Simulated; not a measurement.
# Single-point calculation of BaAlGeH

System: BaAlGeH (P3m1, 4 atoms in the cell).
Method: DFT, r2SCAN, PAW with the program's default frozen-core files, scalar-relativistic; levels at fixed fractional wave vectors of a strained or displaced cell, no spin polarisation.

The structure derives from an entry of the Crystallography Open Database. It belongs to a series of runs on one base structure; here: under 15 GPa. Figures and captions count atoms from 1; the log counts them from 0 in places.

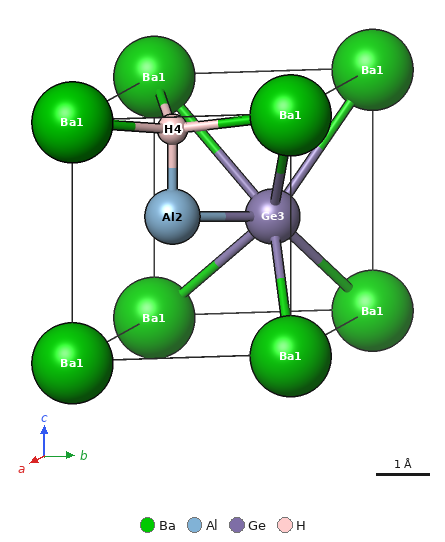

*The structure (ball-and-stick view of the cell of the calculation, seen slightly off an axis; atoms are numbered from 1 in the order of the input).*

## Summary

| quantity | value |
| --- | --- |
| outcome | converged |
| space group (tolerance 0.01 Å) | P3m1 (156) |
| electrons treated | 28 |
| free energy | −10825.6352 eV |
| Fermi energy | 9.879 eV |
| gap on the k-point mesh | 1.09 eV |
| pressure | 14.98 GPa |
| largest force (length of the vector) | 0.001 eV/Å |
| hardware | 1 thread of Arm Neoverse V2, 24 GiB of memory available, shared host |
| wall time | 11 s |
| peak memory | 0.46 GiB |

## Notes

The cell is under a pressure of 15.0 GPa at this level, so it is not at its equilibrium volume.

## Input file
```yaml
crystal:
  lattice:
    - [4.16208521329, 0.0, 0.0]
    - [-2.08104260664, 3.60447152742, 0.0]
    - [0.0, 0.0, 4.66342173441]
  atoms:
    - { symbol: Ba, position: [0.0, 0.0, -0.008598897925] }
    - { symbol: Al, position: [0.666666666667, 0.333333333333, 0.527627690713] }
    - { symbol: Ge, position: [0.333333333333, 0.666666666667, 0.455701125261] }
    - { symbol: H, position: [0.666666666667, 0.333333333333, 0.89017008195] }
kpoints:
  mp_grid: { grid: [6, 6, 4] }
scf:
  occupations: { method: fixed }
  convergence: { dr2_threshold: 1.0e-10 }
hamiltonian:
  xc: r2scan
  pseudopotentials: { kind: paw }
output:
  forces: true
  stress: true
  eigenstates:
    kpoints:
      - [0.0, 0.0, 0.0]
      - [0.5, -0.5, 0.0]
      - [0.0, 0.5, 0.0]
      - [0.5, 0.0, 0.0]
      - [0.0, 0.0, 0.5]
      - [-0.339309629, 0.265866163, 0.184263861]
      - [-0.073443466, -0.265866163, 0.184263861]
      - [-0.339309629, 0.073443466, -0.184263861]
      - [-0.073443466, 0.339309629, -0.184263861]
      - [-0.265866163, -0.073443466, -0.184263861]
      - [0.265866163, -0.339309629, -0.184263861]
      - [-0.5, 0.0, -0.5]
      - [-0.5, 0.5, 0.5]
      - [0.0, -0.5, 0.5]
  eigenvalues: true
```

Launch command:
```bash
dft run input.yaml --threads 1 --pin off --max-ram 3072MiB --backend cpu --events-out ev --progress --plain --runs-dir out
```

## Output
```
Engine: dft, aarch64-unknown-linux-gnu
Pseudopotentials: kind: paw
Pseudopotential: Ba, paw, valence charge 10, recommended cutoff 500 eV (meta_gga), Ba.paw
Pseudopotential: Al, paw, valence charge 3, recommended cutoff 500 eV (meta_gga), Al.paw
Pseudopotential: Ge, paw, valence charge 14, recommended cutoff 500 eV (meta_gga), Ge.paw
Pseudopotential: H, paw, valence charge 1, recommended cutoff 500 eV (meta_gga), H.paw
Functional definition: r2SCAN
  parameter k0 = 0.174
  parameter k1 = 0.065
  parameter a1 = 4.9479
  exchange = r2scan_x(k0 = k0, k1 = k1, a1 = a1)
  correlation = r2scan_c
Crystal: 4 atoms, lattice volume = 69.961 Å³
Basis set: ecut = 500 eV, 1823 PW (Γ), exchange–correlation on 128×128×144 points (64 copies of the dense FFT grid, shifted against one another)
Bands: 18, of which v1, the nominal top of the filled ones, is band 14 counted from 1 (13 counted from 0)
Symmetry: 6 space group operations
Space group: P3m1 (ITA 156), of the structure as read, at distance tolerance 4.1e-5 Å
k-points: 24 of 144 (time reversal used)
Non-local potential: Ba, projectors of the file, l = 0: 3, l = 1: 2, l = 2: 2, l = 3: 2
Non-local potential: Al, projectors of the file, l = 0: 2, l = 1: 2, l = 2: 1
Non-local potential: Ge, projectors of the file, l = 0: 2, l = 1: 2, l = 2: 3, l = 3: 1
Non-local potential: H, projectors of the file, l = 0: 2, l = 1: 1
PAW form: soft (Blöchl's): semilocal exchange-correlation on the pseudo side does not see the compensation charge
PAW frozen core: Ba, regenerated for the run's functional (the file was generated under x = pbe(κ = 0.804, μ = 0.2195149727645171), c = pbe(β = 0.06672455060314922))
PAW frozen core: Al, regenerated for the run's functional (the file was generated under x = pbe(κ = 0.804, μ = 0.2195149727645171), c = pbe(β = 0.06672455060314922))
PAW frozen core: Ge, regenerated for the run's functional (the file was generated under x = pbe(κ = 0.804, μ = 0.2195149727645171), c = pbe(β = 0.06672455060314922))
PAW one-centre angular grid: Ba, 302 points (default); XC on 160 Gauss nodes
PAW one-centre angular grid: Al, 302 points (default); XC on 160 Gauss nodes
PAW one-centre angular grid: Ge, 590 points (default); XC on 160 Gauss nodes
PAW one-centre angular grid: H, 302 points (default); XC on 160 Gauss nodes
Initial density: superposition of atomic densities (neutral atoms: chi_scale 0, normalization atom), corrected by the library's trained network
Initial wavefunctions: pseudopotential atomic-orbital guess
Functional: x = r2scan, c = r2scan; τ floored in thin density (d = 2e-4 eV/Å³)
SCF iter   1: F=—  HF=-10825.518535 eV  |F-HF|=—  |Δ(HF+E_count)|=         —  Δρ=5.83e-3  dr2=4.51e-2  dr2_τ=2.09e-2  ethr=1.77e-3  ⟨swp⟩=4.2  Hψ=1995  notcnv=0  defer=28
preconditioner: auto → Resta (q_TF=auto, 2.342 Å⁻¹)  ε∞=3.6  [insulator: Δε(μ)=1.089 eV  Ē_g=11.070 eV  n_scr=20 (ndim 8)  ℏωp=17.8 eV  f_vac=0.000  ε∞_Penn≈3.6]
SCF iter   2: F=—  HF=-10825.636416 eV  |F-HF|=—  |Δ(HF+E_count)|=   1.18e-1  Δρ=3.32e-3  dr2=1.22e-2  dr2_τ=2.11e-4  ethr=1.61e-4  ⟨swp⟩=2.9  Hψ=1032  notcnv=0  defer=45
SCF iter   3: F=—  HF=-10825.635137 eV  |F-HF|=—  |Δ(HF+E_count)|=   1.28e-3  Δρ=1.32e-3  dr2=1.38e-3  dr2_τ=6.81e-5  ethr=4.36e-5  ⟨swp⟩=4.0  Hψ=839  notcnv=0  defer=46
SCF iter   4: F=—  HF=-10825.635181 eV  |F-HF|=—  |Δ(HF+E_count)|=   4.42e-5  Δρ=3.44e-4  dr2=6.43e-5  dr2_τ=3.61e-6  ethr=4.92e-6  ⟨swp⟩=2.6  Hψ=783  notcnv=0  defer=46
SCF iter   5: F=—  HF=-10825.635212 eV  |F-HF|=—  |Δ(HF+E_count)|=   3.09e-5  Δρ=1.25e-4  dr2=9.93e-6  dr2_τ=1.83e-7  ethr=2.30e-7  ⟨swp⟩=2.2  Hψ=651  notcnv=0  defer=46
SCF iter   6: F=—  HF=-10825.635216 eV  |F-HF|=—  |Δ(HF+E_count)|=   4.05e-6  Δρ=1.90e-5  dr2=2.53e-7  dr2_τ=8.26e-9  ethr=3.55e-8  ⟨swp⟩=2.0  Hψ=588  notcnv=0  defer=3
SCF iter   7: F=—  HF=-10825.635219 eV  |F-HF|=—  |Δ(HF+E_count)|=   3.03e-6  Δρ=3.07e-6  dr2=6.71e-9  dr2_τ=2.01e-10  ethr=9.03e-10  ⟨swp⟩=3.0  Hψ=768  notcnv=0
SCF iter   8: F=—  HF=-10825.635219 eV  |F-HF|=—  |Δ(HF+E_count)|=   5.65e-9  Δρ=4.36e-7  dr2=1.83e-10  dr2_τ=4.05e-12  ethr=2.40e-11  ⟨swp⟩=2.0  Hψ=744  notcnv=0
SCF iter   9: F=-10825.635219 eV  HF=-10825.635219 eV  |F-HF|=5.46e-12  |Δ(HF+E_count)|=  1.22e-10  Δρ=1.26e-7  dr2=1.37e-11  dr2_τ=4.37e-13  ethr=1.00e-12  ⟨swp⟩=6.2  Hψ=2284  notcnv=0
SCF 1 converged in 9 iterations: F = -10825.635219 eV  dr2 = 1.37e-11
  greatest PAW one-centre occupation: 0.998 electrons in one spin orbital (limit 2), on the Ge atom at site 2 (counted from 0), in its partial waves of l = 2
NSCF: frozen V_eff on 14 k-points
SCF converged after 9 iterations
Free energy (F): -10825.635219 eV
Harris-Foulkes:  -10825.635219 eV  (|F-HF|=5.46e-12)
Internal energy: -10825.635219 eV  (E = F + TS)
E sigma→0 (E₀):  -10825.635219 eV
Fermi energy:    9.879479 eV
--- Per-component energies (eV) ---
  E_band       = -133.415897
  E_kinetic    = 327.528402
  E_local      = -2791.767214  (includes V_loc(G=0)·N_el)
  E_nonlocal   = 488.690776
  E_hartree    = 1230.818276
  E_xc         = -277.312179
  E_vxc        = -266.025489  (∫ρ·V_xc dr)
  E_paw        = -7760.180652  (= ΣΔE_a)
  E_vpaw       = -366.168952  (= ΣTr[D̂ρ^β])
  E_aug_tail   = -0.000450  (compensation charges beyond the density's cutoff)
  E_vtau       = 12.690436  (kinetic-family band-sum trace: ∫τ·v_τ [+ j·A + Jᵃ·Aᵃ] dr)
  E_ewald      = -2042.336719
  E_core_change = -1.075458  (= ΣΔE_core)
  E_smearing   = -0.000000  (= −TS)
  E_closure    = -0.000000  (closes the sum)
  Σ components = -10825.635219   (vs F -10825.635219, Δ=0.00e0)
--- Forces (eV/Å), atoms counted from 1 ---
  atom   1  Ba    -0.00000000    -0.00000000    -0.00031773
  atom   2  Al     0.00000000    -0.00000000     0.00118837
  atom   3  Ge    -0.00000000     0.00000000    -0.00090587
  atom   4  H     -0.00000000    -0.00000000     0.00014855
  max |Σ_I F_I| component: 1.13e-4 eV/Å
--- Stress (GPa, compression-positive) ---
       14.986473      -0.000000       0.000000
       -0.000000      14.986473      -0.000000
        0.000000      -0.000000      14.982004
  P = ⅓ Tr σ = 14.9850 GPa (149.850 kbar)
--- Band table (eV; the first three rows and the last of 24) ---
  k-point 0: bands = ["-17.7626", "-13.9696", "-13.9696", "-13.9046", "-13.9046", "-13.9013", "-2.9639", "-2.3729", "-2.3729", "-0.4992", "5.2981", "8.9266", "8.9266", "9.3938", "11.4233", "13.5415", "13.5415", "15.0843"]
  k-point 1: bands = ["-17.7533", "-13.9695", "-13.9695", "-13.9049", "-13.9049", "-13.9008", "-3.4698", "-2.3562", "-2.3562", "0.3792", "4.7726", "9.1415", "9.1415", "9.5539", "11.9679", "12.3463", "12.3463", "13.7610"]
  k-point 2: bands = ["-17.7440", "-13.9694", "-13.9694", "-13.9052", "-13.9052", "-13.9003", "-3.8289", "-2.3393", "-2.3393", "1.2891", "4.0491", "9.4080", "9.4080", "9.8795", "11.7897", "11.7897", "12.3772", "12.7442"]
  k-point 23: bands = ["-17.6400", "-13.9672", "-13.9657", "-13.9076", "-13.9024", "-13.8956", "-3.2394", "-3.0131", "-2.9698", "1.3920", "3.4373", "6.4799", "7.5683", "9.4512", "14.3477", "14.6644", "15.2170", "15.9017"]
```
